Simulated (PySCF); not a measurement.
# RbNa (SMILES [Na][Rb]): M06-2X/def2-TZVP (core potential)

What is the vertical ionisation energy of RbNa at M06-2X/def2-TZVP (core potential)? 

The calculation is run with PySCF 2.14.0.

4 further runs of the same task are left out: 1 that didn't finish, 3 set aside as unsound or not needed.

**Experimental background.**

For ²³Na⁸⁷Rb in its X ¹Σ⁺ ground state, two-photon Raman (STIRAP) spectroscopy of ultracold molecules at 335.2 G gives binding energies of 149.20997 ± 0.00009 THz for v = 0, J = 0 and 146.03718 ± 0.00009 THz for v = 1, J = 0 [1]. Both are measured from separated Na and Rb atoms, each in F = 1, M_F = 1 at that field, and the wavelength meter sets the uncertainty [1]. Their difference puts the first vibrational interval at 3.17279 THz.

Microwave and Raman spectra of the same species give a v = 0 rotational constant of 2.0896628 ± 0.0000004 GHz [1]. The hyperfine fit yields nuclear quadrupole couplings (eqQ) of −3.048 ± 0.013 MHz for ⁸⁷Rb and −0.139 ± 0.040 MHz for ²³Na, and a scalar nuclear spin–spin coupling c₄ of 6.56 ± 0.23 kHz, with the very small constants c_Na, c_Rb and c₃ held at literature values [1]. A static calculation at the potential minimum should give a well depth larger than the v = 0 binding energy by the zero-point energy, roughly 1.6 THz, and a rotational constant slightly above the v = 0 value.

Sources

[1] "High-resolution Internal State Control of Ultracold $^{23}$Na$^{87}$Rb Molecules" (2018, arXiv:1801.00108)

This is context; the session makes no direct comparison.

### 1 The molecule

The species is RbNa (2 atoms), meant as a singlet with charge 0. As SMILES, `[Na][Rb]`. Geometry: a GFN2-xTB relaxation, a rough one for these elements and not checked as a minimum.

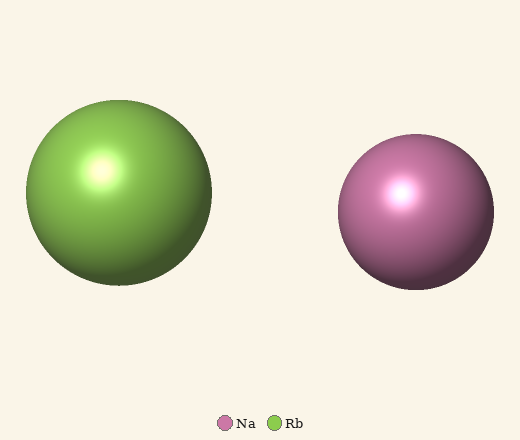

The structure, seen from a chosen angle (sodium pink, rubidium green).

### 2 A single-point energy at M06-2X/def2-TZVP (core potential)

The input, geometry.xyz:

```xyz
2

Na     0.000000     0.000000     0.000000
Rb     0.000000     0.000000     3.278080
```

The input, job.py:

```python
# NaRb
from pyscf import gto, dft

mol = gto.Mole()
mol.atom = 'geometry.xyz'
mol.ecp = {'Rb': 'def2-svp'}
mol.verbose = 4
mol.max_memory = 1860
mol.basis = 'def2-tzvp'
mol.spin = 0
mol.build()

mf = dft.RKS(mol, xc='m06-2x')
mf.grids.level = 5
mf.conv_tol = 1e-10
mf.kernel()
if not mf.converged:
    mf = mf.newton().run(mf.mo_coeff, mf.mo_occ)

energy = mf.e_tot
print('E(%s) = %.9f' % ('M06-2X', energy))
```

On the command line:

```sh
OMP_NUM_THREADS=1 python job.py
```

Output:

```text
PySCF version 2.14.0

[INPUT] num. atoms = 2
[INPUT] num. electrons = 20
[INPUT] charge = 0
[INPUT] spin (= nelec alpha-beta = 2S) = 0
[INPUT] symmetry False subgroup None
[INPUT] Mole.unit = angstrom
[INPUT] Symbol           X                Y                Z      unit          X                Y                Z       unit  Magmom
[INPUT]  1 Na     0.000000000000   0.000000000000   0.000000000000 AA    0.000000000000   0.000000000000   0.000000000000 Bohr   0.0
[INPUT]  2 Rb     0.000000000000   0.000000000000   3.278080000000 AA    0.000000000000   0.000000000000   6.194673414414 Bohr   0.0

nuclear repulsion = 15.9814720449409
number of shells = 25
number of NR pGTOs = 96
number of NR cGTOs = 65
basis = def2-tzvp
ecp = {'Rb': 'def2-svp'}

******** <class 'pyscf.dft.rks.RKS'> ********
method = RKS
initial guess = minao
damping factor = 0
level_shift factor = 0
DIIS = <class 'pyscf.scf.diis.CDIIS'>
diis_start_cycle = 1
diis_space = 8
diis_damp = 0
SCF conv_tol = 1e-10
SCF conv_tol_grad = None
SCF max_cycles = 50
direct_scf = True
direct_scf_tol = 1e-13
XC library pyscf.dft.libxc version 7.0.0
    S. Lehtola, C. Steigemann, M. J.T. Oliveira, and M. A.L. Marques.,  SoftwareX 7, 1–5 (2018)
XC functionals = m06-2x
    Y. Zhao and D. G. Truhlar.,  Theor. Chem. Acc. 120, 215 (2008)
    Y. Zhao and D. G. Truhlar.,  Theor. Chem. Acc. 120, 215 (2008)
radial grids:
    Treutler-Ahlrichs [JCP 102, 346 (1995); DOI:10.1063/1.469408] (M4) radial grids

becke partition: Becke, JCP 88, 2547 (1988); DOI:10.1063/1.454033
pruning grids: <function nwchem_prune>
grids dens level: 5
symmetrized grids: False
atomic radii adjust function: <function treutler_atomic_radii_adjust>
small_rho_cutoff = 0
Set gradient conv threshold to 1e-05
Initial guess from minao.
tot grids = 87928
init E= -183.584210659618
  HOMO = -0.236509325239119  LUMO = -0.139801424211768  gap/eV = 2.63156
cycle= 1 E= -186.260744978496  delta_E= -2.68  |g|= 0.306  |ddm|= 2.87
  HOMO = -0.124815570278258  LUMO = -0.0283727520544906  gap/eV = 2.62434
cycle= 2 E= -186.290201978187  delta_E= -0.0295  |g|= 0.128  |ddm|= 1.65
  HOMO = -0.138425313281004  LUMO = -0.0347648434813489  gap/eV = 2.82075
cycle= 3 E= -186.294885557831  delta_E= -0.00468  |g|= 0.0114  |ddm|= 0.296
  HOMO = -0.140538593077991  LUMO = -0.0362348218560743  gap/eV = 2.83825
cycle= 4 E= -186.294919248228  delta_E= -3.37e-05  |g|= 0.00427  |ddm|= 0.129
  HOMO = -0.140620929780326  LUMO = -0.036326679391977  gap/eV = 2.83799
cycle= 5 E= -186.294923667107  delta_E= -4.42e-06  |g|= 0.000721  |ddm|= 0.0322
  HOMO = -0.140682807951066  LUMO = -0.0363846274918487  gap/eV = 2.83810
cycle= 6 E= -186.294924245036  delta_E= -5.78e-07  |g|= 0.000138  |ddm|= 0.0187
  HOMO = -0.140655232294272  LUMO = -0.0363697942001474  gap/eV = 2.83775
cycle= 7 E= -186.294924262558  delta_E= -1.75e-08  |g|= 3.66e-05  |ddm|= 0.00153
  HOMO = -0.140654607280297  LUMO = -0.0363632437092814  gap/eV = 2.83791
cycle= 8 E= -186.294924265642  delta_E= -3.08e-09  |g|= 1.54e-05  |ddm|= 0.000783
  HOMO = -0.140651244542603  LUMO = -0.0363591896091059  gap/eV = 2.83793
cycle= 9 E= -186.294924266039  delta_E= -3.97e-10  |g|= 5.11e-06  |ddm|= 0.000173
  HOMO = -0.14064966245612  LUMO = -0.0363566994143297  gap/eV = 2.83796
cycle= 10 E= -186.294924266135  delta_E= -9.61e-11  |g|= 1.48e-06  |ddm|= 7.21e-05
  HOMO = -0.140649380370441  LUMO = -0.0363563408114716  gap/eV = 2.83796
Extra cycle  E= -186.294924266141  delta_E= -5.4e-12  |g|= 6.73e-07  |ddm|= 1.12e-05
converged SCF energy = -186.294924266141
E(M06-2X) = -186.294924266
```

Wall time 9.6 s (1 thread of Arm Neoverse V1, shared host); peak memory 0.34 GiB.

### 3 The doublet cation

The input, job.py:

```python
from pyscf import gto, dft

molecule = gto.M(
    atom=[
    ('Na', (0.000000, 0.000000, 0.000000)),
    ('Rb', (0.000000, 0.000000, 3.278080)),
],
    ecp={'Rb': 'def2-svp'},
    charge=1,
    spin=1,
    basis='def2-tzvp',
    max_memory=1860,
    verbose=3,
)

mf = dft.UKS(molecule)
mf.xc = 'm06-2x'
mf.grids.level = 5
mf.conv_tol = 1e-10
mf.kernel()
if not mf.converged:
    mf = mf.newton().run(mf.mo_coeff, mf.mo_occ)

energy = mf.e_tot
print(f'total energy: {energy:.8f} hartree')
```

On the command line:

```sh
OMP_NUM_THREADS=1 python job.py
```

Output:

```text
converged SCF energy = -186.121978658989  <S^2> = 0.75033109  2S+1 = 2.0003311
total energy: -186.12197866 hartree
```

Wall time 27 s (1 thread of Arm Neoverse V1, shared host); peak memory 0.34 GiB.

### 4 Summary of results

At M06-2X/def2-TZVP (core potential):

| quantity | value |
| --- | --- |
| singlet RbNa: total energy | -186.29492 Eh |
| singlet RbNa: dipole moment | 2.35 D |
| singlet RbNa: HOMO energy | -3.83 eV |
| singlet RbNa: LUMO energy | -0.99 eV |
| singlet RbNa: HOMO–LUMO gap | 2.84 eV |
| doublet cation: total energy | -186.12198 Eh |
| doublet cation: HOMO energy (highest over α and β) | -8.43 eV |
| doublet cation: LUMO energy (lowest over α and β) | -6.94 eV |
| doublet cation: ⟨S²⟩ | 0.750 |
| vertical ionisation energy (to the doublet cation) | 4.706 eV |

**Reading.** Removing an electron at fixed nuclei costs 4.71 eV (109 kcal/mol). The negative HOMO energy of the first species, 3.83 eV, lies 0.88 eV below that difference.
